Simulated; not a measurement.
# SnO2: Y on a Sn site, part 3 of 4

What does Y on a Sn site do to the electrons of SnO2 (P4_2/mnm host)? The defect is relaxed in a supercell and its densities are compared with the perfect crystal's.

DFT PBE, scalar-relativistic, plane waves, PAW. The steps go on from the part before.

### Step 4. The neutral defect

Contents of input.yaml:

```yaml
crystal:
  lattice:
    - [-4.738, -4.738, 3.1865]
    - [-4.738, 4.738, 3.1865]
    - [-9.476, 0.0, -6.373]
  atoms:
    - { symbol: "Y", position: [0.0004132928, -0.000157234, -0.0004351013], spin: 0.2 }
    - { symbol: Sn, position: [0.2485746176, 0.2537814678, 0.746175585] }
    - { symbol: Sn, position: [0.500306612, 0.5001856448, -0.0003473778] }
    - { symbol: Sn, position: [0.5003604133, 0.5000813882, 0.4996079663] }
    - { symbol: Sn, position: [0.7520929505, 0.7464171712, 0.2530682424] }
    - { symbol: Sn, position: [0.7512232883, 0.7513408467, 0.7498126773] }
    - { symbol: Sn, position: [0.0003348532, 0.0001712338, 0.4996372326] }
    - { symbol: Sn, position: [0.2494143931, 0.2490336604, 0.2494856873] }
    - { symbol: Sn, position: [0.7436432834, 0.2523208682, 0.7483313225] }
    - { symbol: Sn, position: [0.0003121756, 0.5002159158, 0.4996413744] }
    - { symbol: Sn, position: [0.2524640056, 0.7514790166, 0.7481557766] }
    - { symbol: Sn, position: [0.25703496, 0.7480512941, 0.250990354] }
    - { symbol: Sn, position: [0.500289142, 0.0002059228, -0.0003561743] }
    - { symbol: Sn, position: [0.500334685, 8.63085e-05, 0.4996374616] }
    - { symbol: Sn, position: [0.7482290329, 0.2486835767, 0.2510607191] }
    - { symbol: Sn, position: [0.0003610336, 0.499997777, -0.0003896877] }
    - { symbol: O, position: [0.7606024856, 0.0817358946, 0.9186530598], spin: 0.2 }
    - { symbol: O, position: [0.017177347, 0.3274490148, 0.6724101438] }
    - { symbol: O, position: [0.2701646959, 0.5861991992, 0.9249564951] }
    - { symbol: O, position: [0.2720111306, 0.5748683534, 0.424390144] }
    - { symbol: O, position: [0.5272146203, 0.825111981, 0.1747340943] }
    - { symbol: O, position: [0.525379848, 0.8237371011, 0.6709911008] }
    - { symbol: O, position: [0.7696507382, 0.0783213045, 0.4261955554] }
    - { symbol: O, position: [0.0225906296, 0.3162862043, 0.1720051676] }
    - { symbol: O, position: [0.6722129847, 0.4815621145, 0.8247408777] }
    - { symbol: O, position: [0.9261701215, 0.7285280823, 0.5766929908] }
    - { symbol: O, position: [0.1841519193, 0.9843495868, 0.8132857183], spin: 0.2 }
    - { symbol: O, position: [0.1755631158, 0.9774870739, 0.3273777474] }
    - { symbol: O, position: [0.4215627103, 0.230572656, 0.0754050037] }
    - { symbol: O, position: [0.4238385188, 0.2309673943, 0.5738983401] }
    - { symbol: O, position: [0.6741646116, 0.4762215928, 0.3275577299] }
    - { symbol: O, position: [0.9181988833, 0.7117612928, 0.0847315763], spin: 0.2 }
    - { symbol: O, position: [0.4734228259, 0.1753397405, 0.8245477541] }
    - { symbol: O, position: [0.7286403697, 0.4254449548, 0.5749017317] }
    - { symbol: O, position: [0.9780924794, 0.6839017544, 0.8272731202] }
    - { symbol: O, position: [0.983468196, 0.6729765295, 0.3268612728] }
    - { symbol: O, position: [0.2400135645, 0.9185893719, 0.0806587276], spin: 0.2 }
    - { symbol: O, position: [0.2310251219, 0.9218744857, 0.5730344306] }
    - { symbol: O, position: [0.4753074351, 0.1764267084, 0.3282606626] }
    - { symbol: O, position: [0.7304733653, 0.414080365, 0.0743023783] }
    - { symbol: O, position: [0.8250135886, 0.0229086165, 0.6718962792] }
    - { symbol: O, position: [0.0745238932, 0.2718426698, 0.4226352033] }
    - { symbol: O, position: [0.326521147, 0.5239610042, 0.6716606026] }
    - { symbol: O, position: [0.328498587, 0.5188047499, 0.174580721] }
    - { symbol: O, position: [0.5789662026, 0.7698418557, 0.9238597354] }
    - { symbol: O, position: [0.57680159, 0.7692283509, 0.4253390581] }
    - { symbol: O, position: [0.8165786768, 0.0159090118, 0.1858104336], spin: 0.2 }
    - { symbol: O, position: [0.0824254876, 0.2881567731, 0.9145893611], spin: 0.2 }
magnetization:
  spin_polarized: true
basis:
  ecutwfc: 420
  fft_grid_basis: typed
kpoints:
  mp_grid: { grid: [2, 2, 1] }
hamiltonian:
  xc: pbe
  pseudopotentials: { kind: paw }
scf:
  occupations: { method: gaussian, width: 0.05 }
output:
  forces: true
  stress: false
  eigenvalues: true
  bader: true
  write_density: true
  volumetric_format: npy
  populations: true
```

Started as:

```bash
$ dft run input.yaml --threads 4 --pin off --max-ram 10240MiB --backend cpu --events-out ev --progress --plain --runs-dir out
```

The program printed:

```text
Warning: RAYON_NUM_THREADS=4 ignored (pool sized by the plan → 4); use --threads N
Engine: dft, aarch64-unknown-linux-gnu
Pseudopotentials: kind: paw
Pseudopotential: Y, paw, valence charge 11, recommended cutoff 420 eV (normal), Y.paw
Pseudopotential: Sn, paw, valence charge 14, recommended cutoff 420 eV (normal), Sn.paw
Pseudopotential: O, paw, valence charge 6, recommended cutoff 420 eV (normal), O.paw
Functional definition: PBE
  parameter kappa = 0.804
  parameter beta = 0.06672455060314922
  exchange = pbe_x(kappa = kappa, mu = beta*pi^2/3)
  correlation = pbe_c(beta = beta)
Crystal: 48 atoms, lattice volume = 572.261 Å³
Basis set: ecut = 420 eV, 11203 PW (Γ), exchange–correlation on 100×100×160 points (8 copies of the dense FFT grid, shifted against one another)
Bands: 256, of which v1, the nominal top of the filled ones, is band 207 counted from 1 (206 counted from 0)
Symmetry: 1 space group operations
Space group: P1 (ITA 1), of the structure as read, at distance tolerance 8.3e-5 Å
Magnetic group: BNS 1.1 (UNI 1), of the structure as read, at distance tolerance 8.3e-5 Å
k-points: 4
Non-local potential: Y, projectors of the file, l = 0: 3, l = 1: 2, l = 2: 2, l = 3: 1
Non-local potential: Sn, projectors of the file, l = 0: 2, l = 1: 2, l = 2: 2, l = 3: 2
Non-local potential: O, projectors of the file, l = 0: 2, l = 1: 2, l = 2: 1
PAW form: soft (Blöchl's): semilocal exchange-correlation on the pseudo side does not see the compensation charge
PAW one-centre angular grid: Y, 590 points (default); XC on 64 Gauss nodes
PAW one-centre angular grid: Sn, 590 points (default); XC on 64 Gauss nodes
PAW one-centre angular grid: O, 110 points (default); XC on 64 Gauss nodes
Initial density: superposition of atomic densities (chi_scale 0.1, normalization cell, long waves kept (reshape's long-wave potential 0.20 eV rms))
Starting moments: Σ|m| = 1.4 μB on 7 of 48 sites
Initial wavefunctions: pseudopotential atomic-orbital guess
Functional: x = pbe(κ = 0.804, μ = 0.2195149727645171), c = pbe(β = 0.06672455060314922)
SCF iter   1: F=—  HF=-112363.413399 eV  |F-HF|=—  |Δ(HF+E_count)|=         —  Δρ=4.38e-2 (↑4.36e-2 ↓4.38e-2)  dr2=3.53e1  dr2_m=7.85e-2  M=0.585 μB ∫|m|=0.655 μB  β_m=0.30  ethr=3.10e-3  ⟨swp⟩=5.0  Hψ=7805  notcnv=0  defer=128
Mixer restart at iter 1: flushing history
preconditioner: auto → Resta (q_TF=auto, 2.584 Å⁻¹)  ε∞=3.5  [insulator: Δε(μ)=0.066 eV  Ē_g=19.879 eV  σ=0.050 eV  W_gap=0.65  n_scr=150 (ndim 8)  ℏωp=31.5 eV  f_vac=0.000  D(μ)=3.89/eV (n_scr^D=10)  ε∞_Penn≈3.5]
spin=Collinear: Resta preconditioning applied to the charge; magnetization (m = ρ↑ − ρ↓) channel mixes plain (no charge-response kernel on spin).
SCF iter   2: F=—  HF=-112361.844685 eV  |F-HF|=—  |Δ(HF+E_count)|=    1.57e0  Δρ=2.81e-2 (↑2.72e-2 ↓2.81e-2)  dr2=1.34e1  dr2_m=5.25e-2  M=0.478 μB ∫|m|=0.547 μB  β_m=0.50  ethr=3.10e-3  ⟨swp⟩=3.1  Hψ=3882  notcnv=0  defer=350
SCF iter   3: F=—  HF=-112368.154026 eV  |F-HF|=—  |Δ(HF+E_count)|=    6.31e0  Δρ=1.06e-2 (↑9.29e-3 ↓1.06e-2)  dr2=2.16e0  dr2_m=3.14e-2  M=0.260 μB ∫|m|=0.315 μB  β_m=0.64  ethr=3.10e-3  ⟨swp⟩=2.0  Hψ=2812  notcnv=0  defer=350
SCF iter   4: F=—  HF=-112369.165760 eV  |F-HF|=—  |Δ(HF+E_count)|=    1.01e0  Δρ=3.95e-3 (↑3.95e-3 ↓3.82e-3)  dr2=2.72e-1  dr2_m=5.30e-4  M=0.239 μB ∫|m|=0.269 μB  β_m=0.70  ethr=5.22e-4  ⟨swp⟩=2.8  Hψ=3316  notcnv=0  defer=354
SCF iter   5: F=—  HF=-112369.222464 eV  |F-HF|=—  |Δ(HF+E_count)|=   5.67e-2  Δρ=2.69e-3 (↑2.56e-3 ↓2.69e-3)  dr2=1.50e-1  dr2_m=1.85e-4  M=0.222 μB ∫|m|=0.250 μB  β_m=0.64  ethr=6.60e-5  ⟨swp⟩=2.1  Hψ=2974  notcnv=0  defer=354
SCF iter   6: F=—  HF=-112369.213110 eV  |F-HF|=—  |Δ(HF+E_count)|=   9.35e-3  Δρ=7.65e-4 (↑6.60e-4 ↓7.65e-4)  dr2=1.30e-2  dr2_m=1.12e-4  M=0.257 μB ∫|m|=0.281 μB  β_m=0.66  ethr=3.64e-5  ⟨swp⟩=2.0  Hψ=2855  notcnv=0  defer=354
SCF iter   7: F=—  HF=-112369.216163 eV  |F-HF|=—  |Δ(HF+E_count)|=   3.05e-3  Δρ=4.11e-4 (↑3.28e-4 ↓4.11e-4)  dr2=3.17e-3  dr2_m=4.11e-5  M=0.263 μB ∫|m|=0.288 μB  β_m=0.65  ethr=3.15e-6  ⟨swp⟩=2.0  Hψ=2676  notcnv=0  defer=354
SCF iter   8: F=—  HF=-112369.217204 eV  |F-HF|=—  |Δ(HF+E_count)|=   1.04e-3  Δρ=2.39e-4 (↑1.87e-4 ↓2.39e-4)  dr2=1.05e-3  dr2_m=3.06e-5  M=0.274 μB ∫|m|=0.299 μB  β_m=0.60  ethr=7.68e-7  ⟨swp⟩=2.0  Hψ=2758  notcnv=0  defer=354
SCF iter   9: F=—  HF=-112369.217286 eV  |F-HF|=—  |Δ(HF+E_count)|=   8.18e-5  Δρ=8.92e-5 (↑8.92e-5 ↓7.11e-5)  dr2=8.26e-5  dr2_m=1.38e-5  M=0.281 μB ∫|m|=0.308 μB  β_m=0.65  ethr=2.54e-7  ⟨swp⟩=2.0  Hψ=2655  notcnv=0  defer=354
SCF iter  10: F=—  HF=-112369.217344 eV  |F-HF|=—  |Δ(HF+E_count)|=   5.78e-5  Δρ=6.46e-5 (↑6.46e-5 ↓5.64e-5)  dr2=3.96e-5  dr2_m=1.00e-5  M=0.290 μB ∫|m|=0.317 μB  β_m=0.65  ethr=2.00e-8  ⟨swp⟩=2.0  Hψ=2951  notcnv=0  defer=354
SCF iter  11: F=—  HF=-112369.217354 eV  |F-HF|=—  |Δ(HF+E_count)|=   9.65e-6  Δρ=4.47e-5 (↑3.81e-5 ↓4.47e-5)  dr2=7.67e-6  dr2_m=7.16e-6  M=0.295 μB ∫|m|=0.324 μB  β_m=0.77  ethr=9.60e-9  ⟨swp⟩=2.0  Hψ=2939  notcnv=0  defer=354
SCF iter  12: F=—  HF=-112369.217358 eV  |F-HF|=—  |Δ(HF+E_count)|=   4.31e-6  Δρ=3.44e-5 (↑2.73e-5 ↓3.44e-5)  dr2=5.07e-6  dr2_m=3.88e-6  M=0.304 μB ∫|m|=0.333 μB  β_m=0.88  ethr=1.86e-9  ⟨swp⟩=2.0  Hψ=3057  notcnv=0  defer=354
SCF iter  13: F=—  HF=-112369.217360 eV  |F-HF|=—  |Δ(HF+E_count)|=   2.55e-6  Δρ=2.95e-5 (↑2.67e-5 ↓2.95e-5)  dr2=9.58e-6  dr2_m=2.23e-6  M=0.310 μB ∫|m|=0.341 μB  β_m=0.87  ethr=1.23e-9  ⟨swp⟩=2.0  Hψ=3069  notcnv=0  defer=354
SCF iter  14: F=—  HF=-112369.217361 eV  |F-HF|=—  |Δ(HF+E_count)|=   2.50e-7  Δρ=1.24e-5 (↑1.21e-5 ↓1.24e-5)  dr2=1.56e-6  dr2_m=3.41e-7  M=0.318 μB ∫|m|=0.350 μB  β_m=0.83  ethr=1.23e-9  ⟨swp⟩=2.0  Hψ=3184  notcnv=0  defer=354
SCF iter  15: F=—  HF=-112369.217361 eV  |F-HF|=—  |Δ(HF+E_count)|=   1.18e-7  Δρ=7.67e-6 (↑5.54e-6 ↓7.67e-6)  dr2=8.17e-7  dr2_m=2.32e-8  M=0.322 μB ∫|m|=0.354 μB  β_m=0.70  ethr=3.78e-10  ⟨swp⟩=2.0  Hψ=3192  notcnv=0  defer=354
SCF iter  16: F=—  HF=-112369.217361 eV  |F-HF|=—  |Δ(HF+E_count)|=   9.45e-8  Δρ=2.07e-6 (↑1.63e-6 ↓2.07e-6)  dr2=6.27e-8  dr2_m=2.69e-9  M=0.323 μB ∫|m|=0.355 μB  β_m=0.77  ethr=1.98e-10  ⟨swp⟩=2.0  Hψ=2782  notcnv=0  defer=354
SCF iter  17: F=—  HF=-112369.217361 eV  |F-HF|=—  |Δ(HF+E_count)|=   2.47e-8  Δρ=1.16e-6 (↑1.06e-6 ↓1.16e-6)  dr2=2.86e-8  dr2_m=4.80e-10  M=0.323 μB ∫|m|=0.356 μB  β_m=0.72  ethr=1.52e-11  ⟨swp⟩=12.6  Hψ=11006  notcnv=0
SCF iter  18: F=-112369.217361 eV  HF=-112369.217361 eV  |F-HF|=3.57e-9  |Δ(HF+E_count)|=  1.46e-11  Δρ=5.99e-7 (↑3.95e-7 ↓5.99e-7)  dr2=5.77e-9  dr2_m=1.23e-10  M=0.323 μB ∫|m|=0.356 μB  ethr=6.93e-12  ⟨swp⟩=3.0  Hψ=4348  notcnv=0
SCF 1 converged in 18 iterations: F = -112369.217361 eV  dr2 = 5.77e-9
SCF converged after 18 iterations
Magnetization: 0.3231 μB (206.6615 up, 206.3385 down)
Absolute magnetization: 0.3559 μB (∫|ρ↑−ρ↓|, with the PAW one-centre terms)
Spin contamination: 0.0008 ħ² per cell (⟨S²⟩ above its minimum at these occupations)
Per-site moments (μB) at R_I (Å): [(-0.000725287834978982, 0.8864047518923287), (-0.0002433491078882677, 0.8314497249899512), (-0.0001105745265025368, 0.8431278837789856), (-7.952111990180796e-5, 0.8390625994194173), (-0.0002454438663635882, 0.8316958623847336), (-8.584905162350094e-5, 0.8416360963080433), (-6.061132049627049e-5, 0.8406312640469212), (-8.66890748103933e-5, 0.8415860027839477), (-9.838966979535242e-5, 0.830686057717031), (-5.31916127890317e-5, 0.8421097737850879), (-0.0001704439041137438, 0.8249455421995809), (-9.851433141842958e-5, 0.8307183051175886), (-0.00016180810273047841, 0.827182061624602), (-0.00011337959935901244, 0.8434623977071604), (-0.00017483173076181116, 0.8249835657762062), (-0.0002771985872673395, 0.8222646089660606), (0.013941164488188435, 0.827182061624602), (0.007912345400232576, 0.8421097737850879), (0.009448608083565917, 0.843173389996448), (0.0026833296002836556, 0.8390625994194173), (0.012960304763135904, 0.8381854090580365), (0.006805932736089486, 0.8422915969836907), (0.0076404320916598914, 0.8407294285171929), (0.010613906036173902, 0.8415860027839477), (0.004094576579483949, 0.8449485425731939), (0.005058925790996652, 0.8440559771262995), (0.02273339621497084, 0.8249455421995809), (0.006370976667797342, 0.8454278662930498), (0.0056027642961866495, 0.8461693990816754), (0.005033051805962508, 0.8434623977071604), (0.0043513409200467605, 0.8403721471808553), (0.02382086011639567, 0.8223595745044764), (0.012924235353458597, 0.8382035153956926), (0.0027235745168140532, 0.8390815598557826), (0.010447135397084672, 0.8416360963080433), (0.007906415954003303, 0.8421314655830888), (0.013814759105189457, 0.8271820644377957), (0.007503506373743897, 0.8406312640469212), (0.006889641379242909, 0.8422857828793429), (0.009623065490720048, 0.8431278837789856), (0.006439283564436395, 0.8454879441498103), (0.005073134103978242, 0.8440962346743269), (0.0042886816081576015, 0.8403118942203724), (0.0040581394567076766, 0.8449616196646816), (0.0056115360298219135, 0.8462234452220535), (0.005046126877056941, 0.843500032693884), (0.023445735035516807, 0.8249835657762062), (0.023926992386817055, 0.8222646089660606)]
Free energy (F): -112369.217361 eV
Harris-Foulkes:  -112369.217361 eV  (|F-HF|=3.57e-9)
Internal energy: -112369.198144 eV  (E = F + TS)
E sigma→0 (E₀):  -112369.207752 eV
Entropy (-TS):   -0.019217 eV (-0.400 meV/atom)
Fermi energy:    9.232556 eV
--- Per-component energies (eV) ---
  E_band       = -920.649681
  E_kinetic    = 8812.010320
  E_local      = -22809.298216  (includes V_loc(G=0)·N_el)
  E_nonlocal   = 1160.322277
  E_hartree    = 11679.616375
  E_xc         = -8238.004654
  E_vxc        = -4624.445300  (∫ρ·V_xc dr)
  E_paw        = -70123.011582  (= ΣΔE_a)
  E_vpaw       = -6818.554387  (= ΣTr[D̂ρ^β])
  E_aug_tail   = 0.079602  (compensation charges beyond the density's cutoff)
  E_ewald      = -32850.912265
  E_smearing   = -0.019217  (= −TS)
  E_closure    = 0.000000  (closes the sum)
  Σ components = -112369.217361   (vs F -112369.217361, Δ=0.00e0)
--- Forces (eV/Å), atoms counted from 1 ---
  atom   1  Y     -0.00045279     0.00190384     0.00036104
  atom   2  Sn    -0.00298424     0.00427908     0.00054146
  atom   3  Sn     0.00050827    -0.00002557     0.00200918
  atom   4  Sn    -0.00142291    -0.00019981    -0.00248367
  atom   5  Sn    -0.00114868    -0.00139632     0.00318301
  atom   6  Sn    -0.00507919    -0.00239706    -0.00178112
  atom   7  Sn    -0.00091482     0.00411175    -0.00093366
  atom   8  Sn     0.00375584     0.00287011     0.00082409
  atom   9  Sn    -0.00063461     0.00077322     0.00060135
  atom  10  Sn     0.00145803    -0.00057229    -0.00197551
  atom  11  Sn     0.00003210     0.00081077    -0.00838377
  atom  12  Sn     0.00314338     0.00107220     0.00247746
  atom  13  Sn     0.00032046     0.00020804     0.00027353
  atom  14  Sn     0.00053848    -0.00008965     0.00282494
  atom  15  Sn     0.00191460    -0.00244652     0.00808607
  atom  16  Sn    -0.00063613     0.00014167    -0.00026068
  atom  17  O     -0.00064347     0.00070571     0.00252042
  atom  18  O      0.00123077     0.00096114    -0.00034632
  atom  19  O      0.00234216     0.00050646     0.00128560
  atom  20  O      0.00027265    -0.00082468    -0.00086460
  atom  21  O     -0.00036060    -0.00223836    -0.00167203
  atom  22  O      0.00211346    -0.00254902     0.00314578
  atom  23  O     -0.00233376     0.00030283    -0.00148980
  atom  24  O     -0.00032059     0.00252621    -0.00212096
  atom  25  O      0.00450375    -0.00180683    -0.00068742
  atom  26  O      0.00177765     0.00124877    -0.00015741
  atom  27  O     -0.00468765     0.00483238     0.00011155
  atom  28  O     -0.00160065    -0.00143264     0.00013045
  atom  29  O      0.00133186    -0.00156854     0.00010465
  atom  30  O      0.00057566    -0.00127212     0.00486269
  atom  31  O     -0.00066380     0.00192323    -0.00158124
  atom  32  O     -0.00788231     0.00916860    -0.00261856
  atom  33  O      0.00166716     0.00063019     0.00018599
  atom  34  O      0.00018057     0.00144079     0.00254213
  atom  35  O     -0.00098565    -0.00076587     0.00165021
  atom  36  O     -0.00088047    -0.00210287    -0.00268028
  atom  37  O     -0.00008648    -0.00198857    -0.00252466
  atom  38  O      0.00098878    -0.00149715     0.00139289
  atom  39  O     -0.00262906     0.00223349    -0.00169808
  atom  40  O     -0.00194690     0.00027348    -0.00336812
  atom  41  O      0.00149237    -0.00120777     0.00052549
  atom  42  O      0.00289958    -0.00263539     0.00035540
  atom  43  O     -0.00163918    -0.00034259     0.00054369
  atom  44  O     -0.00176991     0.00117235    -0.00116940
  atom  45  O     -0.00252007     0.00037792    -0.00001785
  atom  46  O     -0.00187575     0.00062886    -0.00293198
  atom  47  O      0.00612710    -0.00775159    -0.00240457
  atom  48  O      0.00692511    -0.00798980     0.00362550
  max |Σ_I F_I| component: 1.29e-5 eV/Å
--- Band table (eV; the first three rows and the last of 8) ---
[... 4 lines left out ...]
--- Löwdin populations: 48 sites ---
  site symbol       q [e]    m [muB]
     0      Y      9.8398    -0.0037
     1     Sn     12.2359    -0.0016
     2     Sn     12.2461    -0.0007
     3     Sn     12.2398    -0.0005
     4     Sn     12.2360    -0.0016
     5     Sn     12.2448    -0.0008
     6     Sn     12.2443    -0.0008
     7     Sn     12.2448    -0.0008
     8     Sn     12.2403    -0.0010
     9     Sn     12.2431    -0.0007
    10     Sn     12.2443    -0.0013
    11     Sn     12.2403    -0.0010
    12     Sn     12.2389    -0.0014
    13     Sn     12.2397    -0.0008
    14     Sn     12.2443    -0.0013
    15     Sn     12.2482    -0.0019
    16      O      6.7588     0.0165
    17      O      6.8020     0.0089
    18      O      6.7979     0.0108
    19      O      6.8051     0.0031
    20      O      6.8013     0.0149
    21      O      6.8018     0.0077
    22      O      6.8018     0.0087
    23      O      6.7979     0.0121
    24      O      6.8033     0.0046
    25      O      6.8043     0.0057
    26      O      6.7687     0.0271
    27      O      6.8014     0.0072
    28      O      6.8009     0.0064
    29      O      6.8065     0.0057
    30      O      6.8064     0.0049
    31      O      6.7686     0.0284
    32      O      6.8013     0.0148
    33      O      6.8051     0.0031
    34      O      6.7980     0.0119
    35      O      6.8020     0.0089
    36      O      6.7588     0.0163
    37      O      6.8019     0.0085
    38      O      6.8018     0.0078
    39      O      6.7977     0.0110
    40      O      6.8014     0.0072
    41      O      6.8042     0.0057
    42      O      6.8064     0.0049
    43      O      6.8033     0.0046
    44      O      6.8009     0.0064
    45      O      6.8065     0.0057
    46      O      6.7684     0.0279
    47      O      6.7686     0.0285
  spilling = 0.005027 (of n_electrons = 413.000000)
--- Bader charges: 48 sites ---
  site symbol  charge [e]  shift [e]    m [muB]
     0      Y      2.2154     0.0002    -0.0016
     1     Sn      2.5240     0.0175    -0.0008
     2     Sn      2.5098     0.0163    -0.0003
     3     Sn      2.5205     0.0170    -0.0003
     4     Sn      2.5239     0.0175    -0.0008
     5     Sn      2.5124     0.0165    -0.0003
     6     Sn      2.5147     0.0165    -0.0004
     7     Sn      2.5124     0.0165    -0.0003
     8     Sn      2.5151     0.0168    -0.0005
     9     Sn      2.5158     0.0168    -0.0003
    10     Sn      2.5159     0.0163    -0.0007
    11     Sn      2.5151     0.0168    -0.0004
    12     Sn      2.5125     0.0169    -0.0007
    13     Sn      2.5182     0.0167    -0.0004
    14     Sn      2.5159     0.0163    -0.0007
    15     Sn      2.5143     0.0165    -0.0010
    16      O     -1.2557     0.0069     0.0156
    17      O     -1.2451     0.0081     0.0086
    18      O     -1.2449     0.0078     0.0104
    19      O     -1.2495     0.0084     0.0029
    20      O     -1.2426     0.0079     0.0144
    21      O     -1.2443     0.0082     0.0075
    22      O     -1.2443     0.0081     0.0084
    23      O     -1.2448     0.0078     0.0117
    24      O     -1.2472     0.0080     0.0045
    25      O     -1.2479     0.0081     0.0055
    26      O     -1.2612     0.0066     0.0260
    27      O     -1.2441     0.0082     0.0069
    28      O     -1.2443     0.0082     0.0061
    29      O     -1.2507     0.0084     0.0055
    30      O     -1.2510     0.0083     0.0047
    31      O     -1.2606     0.0067     0.0272
    32      O     -1.2426     0.0079     0.0143
    33      O     -1.2495     0.0084     0.0030
    34      O     -1.2451     0.0078     0.0115
    35      O     -1.2451     0.0081     0.0086
    36      O     -1.2558     0.0069     0.0155
    37      O     -1.2443     0.0081     0.0082
    38      O     -1.2442     0.0082     0.0075
    39      O     -1.2446     0.0078     0.0106
    40      O     -1.2441     0.0082     0.0070
    41      O     -1.2478     0.0081     0.0055
    42      O     -1.2510     0.0083     0.0047
    43      O     -1.2472     0.0080     0.0044
    44      O     -1.2443     0.0082     0.0061
    45      O     -1.2507     0.0084     0.0055
    46      O     -1.2605     0.0066     0.0268
    47      O     -1.2603     0.0067     0.0274
  estimated error of the sums over rays = 4.3e-4 e
```

Wall time 4.8 min (4 threads of Arm Neoverse N1, shared host); peak memory 3.1 GiB.

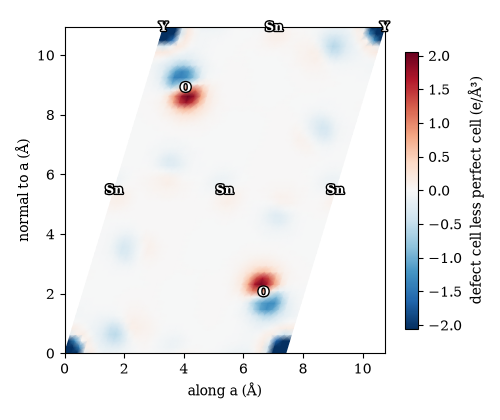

Density of the defect cell less that of the perfect one in a lattice plane of the grid's cell (edges 7.42 and 11.42 Å, at 0.000 of the third edge), which holds Y and Sn and O; moved atoms show as pairs of gain and loss.

(Continued in part 4 of 4.)
